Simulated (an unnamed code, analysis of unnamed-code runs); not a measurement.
# LiBr (Fm-3m): Li_i (8-fold void), q = +1, part 2 of 2

Aim: the structure, spin and electronic states of Li_i (8-fold void) in LiBr (Fm-3m) with charge +1. The model is a cell of 54 host atoms with 1 Li put in.

unnamed code; plane-wave PAW DFT, PBE; relaxation and single points of a defect supercell at fixed charge in a uniform background.

So far: Set-up; Relaxation, PBE.

### 3. Levels and charges at this geometry

Level of this step: plane-wave PAW DFT, PBE; single point of a charged defect supercell on the structure relaxed with PBE (unnamed code).

Defect states can disperse in a cell of this size, so the energy is taken again at a 2×2×2 shifted mesh, on the relaxed structure. This run also reports how far each state near the gap is spread.

The sampling is now a 2×2×2 shifted mesh.

qp1.point/input.yaml

```yaml
crystal:
  checkpoint: "../qp1.relax_smeared.run"
  host: checkpoint
total_charge: 1
basis:
  ecutwfc: 420
  xc_grid: 2
hamiltonian:
  xc: pbe
kpoints:
  mp_grid: { grid: [2, 2, 2], shift: [0.5, 0.5, 0.5] }
scf:
  occupations: { method: fermi_dirac, width: 0.01 }
  max_iter: 100
output:
  forces: true
  eigenvalues: true
  charged_corrections:
    epsilon: 3.56
    static_epsilon: 12.63
    defect_position: [0.916667, 0.25, 0.25]
  eigenstates: { localisation: true }
  populations: true
  band_densities: [{ bands: [v1, v1] }, { bands: [c1, c1] }]
  write_density: true
  write_potential: true
  volumetric_format: npy
checkpoint:
  read: "../qp1.relax_smeared.run"
  write: "../qp1.point.run"
  compress: false
  write_wavefunctions: false
  write_every: 100000
```

Launch:

```bash
dft run input.yaml --threads 4 --pin off --max-ram 7536MiB --backend cpu --events-out ev --progress --plain --runs-dir out
```

Numbers of over 12 decimals in the logs are rounded to 6 here.

The log of the run:

```text
[...]
crystal.checkpoint: the structure is that of <dir>, a `relax` run, at its step 5: its result, under pbe at a charge of 1 e; 55 atoms read, 0 with a starting moment; crystal.structure_sha256 for this input is
[...]
Crystal: 55 atoms, lattice volume = 1128.480 Å³
Basis set: ecut = 420 eV, 22123 PW (Γ), exchange–correlation on 160×160×160 points (8 copies of the dense FFT grid, shifted against one another)
Bands: 191, of which v1, the nominal top of the filled ones, is band 136 counted from 1 (135 counted from 0)
Symmetry: 1 space group operations
[...]
k-points: 4 of 8 (time reversal used)
[...]
SCF iter   1: F=—  HF=-80965.697044 eV  |F-HF|=—  |Δ(HF+E_count)|=         —  Δρ=1.46e-3  dr2=4.52e-2  ethr=8.85e-6  ⟨swp⟩=14.2  Hψ=8091  notcnv=0  defer=42
eigensolver tolerance schedule calibrated: the retry pair's looser diagonalisation under-reported the residual by θ = 0.47 (0.18/decade); [...]
[...]
SCF iter   2: F=—  HF=-80965.685702 eV  |F-HF|=—  |Δ(HF+E_count)|=   1.13e-2  Δρ=5.99e-4  dr2=7.68e-3  ethr=4.93e-6  ⟨swp⟩=2.0  Hψ=1319  notcnv=0  defer=196
[...]
SCF iter   6: F=-80965.686117 eV  HF=-80965.686117 eV  |F-HF|=1.42e-8  |Δ(HF+E_count)|=   3.42e-7  Δρ=8.45e-7  dr2=9.60e-9  ethr=1.09e-11  ⟨swp⟩=8.0  Hψ=4040  notcnv=0
SCF 1 converged in 6 iterations: F = -80965.686117 eV  dr2 = 9.60e-9
[...]
SCF converged after 6 iterations
Free energy (F): -80965.686117 eV
[...]
Internal energy: -80965.686117 eV  (E = F + TS)
E sigma→0 (E₀):  -80965.686117 eV
Fermi energy:    4.639160 eV
[...]
--- Forces (eV/Å), atoms counted from 1 ---
  atom   1  Li     0.00469554     0.00228087     0.00040059
  atom   2  Br    -0.01726946     0.02169969     0.02233849
  atom   3  Li     0.01756274    -0.01432519     0.01568149
  atom   4  Br     0.00030158     0.01544262     0.00190376
  [... 2 atoms left out ...]
  atom   7  Li     0.01711810     0.01529604    -0.01533087
  [... 1 atom left out ...]
  atom   9  Li    -0.01504663    -0.01415291    -0.01497954
  [... 28 atoms left out ...]
  atom  38  Br    -0.01697089    -0.02397440    -0.02205730
  [... 1 atom left out ...]
  atom  40  Br     0.01893299     0.02404638    -0.02058102
  [... 3 atoms left out ...]
  atom  44  Br     0.01988897    -0.02362679     0.01969292
  atom  45  Li    -0.01752519     0.01423921     0.01726669
  [... 9 atoms left out ...]
  atom  55  Li    -0.00091892     0.00069313    -0.00090851
  max |Σ_I F_I| component: 3.84e-6 eV/Å
--- Charged-cell corrections in eV (Makov–Payne, q = +1.000 e, ε = 3.560 of the electrons, 12.630 with the ions) ---
[...]
E_corr1          = +0.561065  (monopole, q²α_M/2εL)
  F Makov-Payne    = n/a  (the rows are of the electrons' constant alone; dft place-levels tells what screens the charge)
[...]
--- Band table (eV) ---
[...]
[... further k-points left out ...]
--- Löwdin populations: 55 sites ---
  site symbol       q [e]
     0     Li      2.3740
     1     Br      7.5347
     2     Li      2.3655
     3     Br      7.5475
  [... 2 atoms left out ...]
     6     Li      2.3655
  [... 1 atom left out ...]
     8     Li      2.3655
  [... 28 atoms left out ...]
    37     Br      7.5347
  [... 1 atom left out ...]
    39     Br      7.5347
  [... 3 atoms left out ...]
    43     Br      7.5348
    44     Li      2.3655
  [... 9 atoms left out ...]
    54     Li      2.4059
  spilling = 0.006541 (of n_electrons = 272.000000)
--- Band densities, each state counted as filled ---
  window                                       electrons  max residual (eV)  cut levels
  bands: [v1, v1]                               2.000000             1.4e-9           1
  bands: [c1, c1]                               2.000000             3.5e-4           0
```

The job ended after 18 s (4 threads of AMD EPYC 9R45 (Zen 5), shared host; peak memory 3.9 GiB; 66 s of CPU time).

Under PBE at a 2×2×2 shifted mesh the largest force component on this structure is 0.02 eV/Å.

States next to the filling edge at the first k-point, on the run's own zero (eigenstates.tsv). The participation number counts the atoms that a state is spread over, of 55; bands count from 0.

| spin | band | energy (eV) | occupation | participation | largest share on | share |
| --- | --- | --- | --- | --- | --- | --- |
| both | 130 | 1.883 | 2.00 | 21.0 | Br10 | 0.11 |
| both | 131 | 1.885 | 2.00 | 27.5 | Br48 | 0.05 |
| both | 132 | 1.918 | 2.00 | 29.4 | Br20 | 0.06 |
| both | 133 | 1.918 | 2.00 | 29.6 | Br50 | 0.06 |
| both | 134 | 2.030 | 2.00 | 31.6 | Br54 | 0.05 |
| both | 135 | 2.031 | 2.00 | 31.5 | Br20 | 0.05 |
| both | 136 | 7.233 | 0.00 | 52.1 | Li9 | 0.03 |
| both | 137 | 7.749 | 0.00 | 51.4 | Li9 | 0.04 |
| both | 138 | 7.974 | 0.00 | 50.1 | Li9 | 0.03 |
| both | 139 | 8.060 | 0.00 | 30.9 | Li55 | 0.09 |
| both | 140 | 8.064 | 0.00 | 31.5 | Li55 | 0.08 |

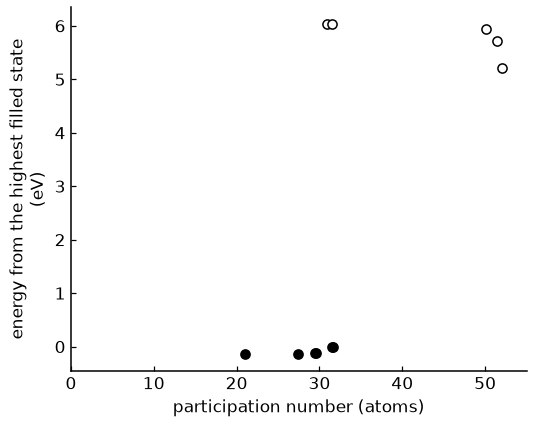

States next to the filling edge at the first k-point: energy against spread. Filled marks are occupied, open marks empty.

Under PBE at the first k-point of a 2×2×2 shifted mesh, the highest filled state is spread over 32 of 55 atoms, and the lowest empty one, 5.20 eV above it, is spread over 52 of 55 atoms.

Löwdin populations of the atoms near the centre, and their excess over far atoms of the same element, which can also hold differences between inequivalent host sites (the log counts sites from 0):

```csv
atom,distance from the centre (Å),electrons,excess
Li55,0.00,2.406,0.033
Br2,2.40,7.535,-0.016
Br44,2.40,7.535,-0.016
Br38,2.40,7.535,-0.016
Br40,2.40,7.535,-0.016
Li9,2.85,2.366,-0.008
Li7,2.85,2.366,-0.008
Li3,2.85,2.366,-0.008
```

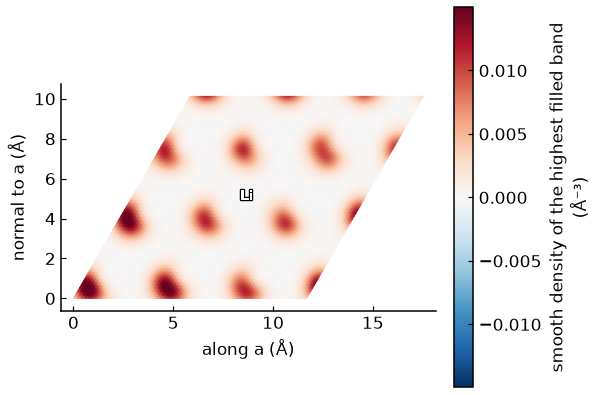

Smooth density of the highest filled band in the ac plane at fractional y = 0.250, through the centre, with atoms of Li within 0.45 Å of it.

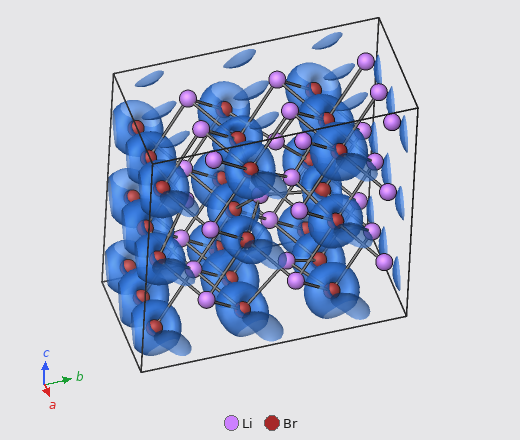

Surface of smooth density of the highest filled band = 0.007 Å⁻³, which holds about 50 % of the integral of its size. Bonds to atoms that aren't drawn are left out.

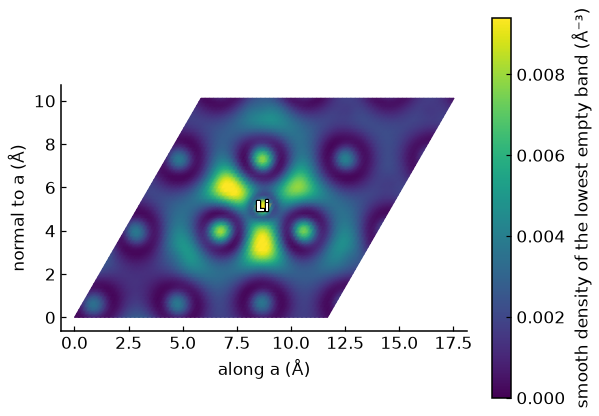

Smooth density of the lowest empty band in the ac plane at fractional y = 0.250, through the centre, with atoms of Li within 0.45 Å of it.

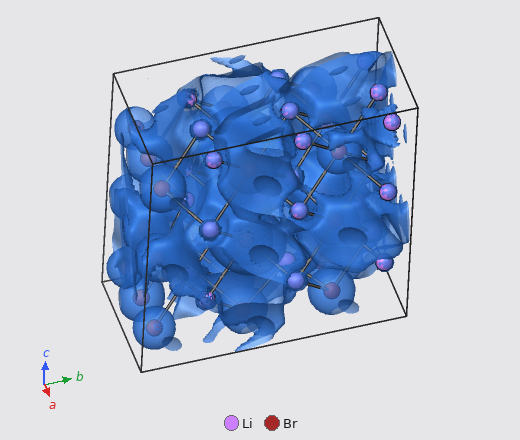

Surface of smooth density of the lowest empty band = 0.0016 Å⁻³, which holds about 70 % of the integral of its size. Bonds to atoms that aren't drawn are left out.

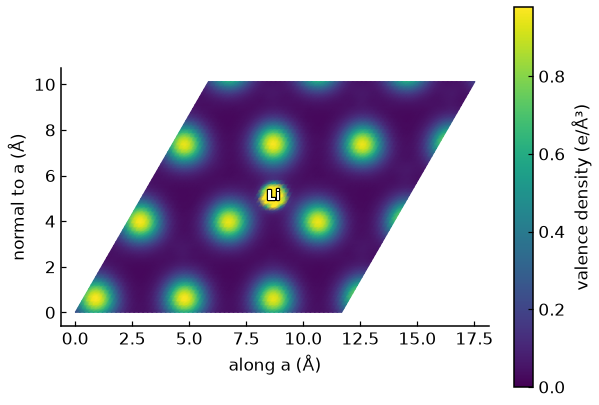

Valence density in the ac plane at fractional y = 0.250, through the centre, with atoms of Li within 0.45 Å of it. It is the smooth field of the valence electrons, not physical close to the nuclei.

From the caveats of place-levels on the PBE run of this state at a 2×2×2 shifted mesh, each cut to its opening words:

- charge +1: it parts from the run at its places by a charge that spreads by about 2.9 Å along one vector (1.7 Å or more is wide), by its potential at epsilon 3.56, taken [...]
- charge +1: its displacements don't fall off away from the defect: farther atoms stand 0.028 Å off the host's places

### 4. Summary of results

```json
{
  "charge": "+1",
  "total moment": "none, the run has no spin polarisation",
  "energy gained in the first finished relaxation of this state as set up": "1.13 eV, from the start as set up",
  "largest displacement from the places given at the start": "0.47 Å",
  "neighbours of Li55": "Br 2.40, Br 2.40, Br 2.40, Br 2.40, Li 2.85, Li 2.85, Li 2.85, Li 2.85 Å",
  "highest filled state at the first k-point": "spread over 32 of 55 atoms",
  "lowest empty state at the first k-point": "5.20 eV above it, spread over 52 of 55 atoms"
}
```

In words: At charge +1 the cell relaxes by 1.13 eV from its start (a figure that depends in part on that start) in its first finished relaxation; after the last one (PBE) atoms stand up to 0.47 Å from the places given at the start; at the first k-point the highest filled state is spread over 32 of 55 atoms and the lowest empty one lies 5.20 eV above it. place-levels (PBE) holds charge +1 at 0 μB, and puts (+1/0) at 4.93 eV (with band filling) above the valence top, with a gap of 4.91 eV. The energy fell by 1.134 eV from the randomly displaced start; against the sites as typed, Li45 ends farthest off, by 0.47 Å, once the mean shift is taken out. Against a neutral run at the same places, place-levels reads the difference in charge as wide (2.92 Å where it is widest against the cell, wide from 1.65 Å); the carrier so read can be that of either run. Limits: PBE makes the gap too small and tends to spread out bound carriers.

[Logs are printed without paths, hosts, clocks, repeated set-up lines and the standing remarks that a program may print on its own settings, such as how far it seeks lower states.]

[Hosts, paths, dates, database ids (printed as entryN), source tags and the programs' standing remarks are cut or masked in the printed files.]

[A defect's name tells the site on which it was built; relaxed atoms can leave that site.]

[For some hosts the program warned that the k-mesh of the response run may be too coarse for force constants and the static dielectric constant; such warnings are not shown here.]
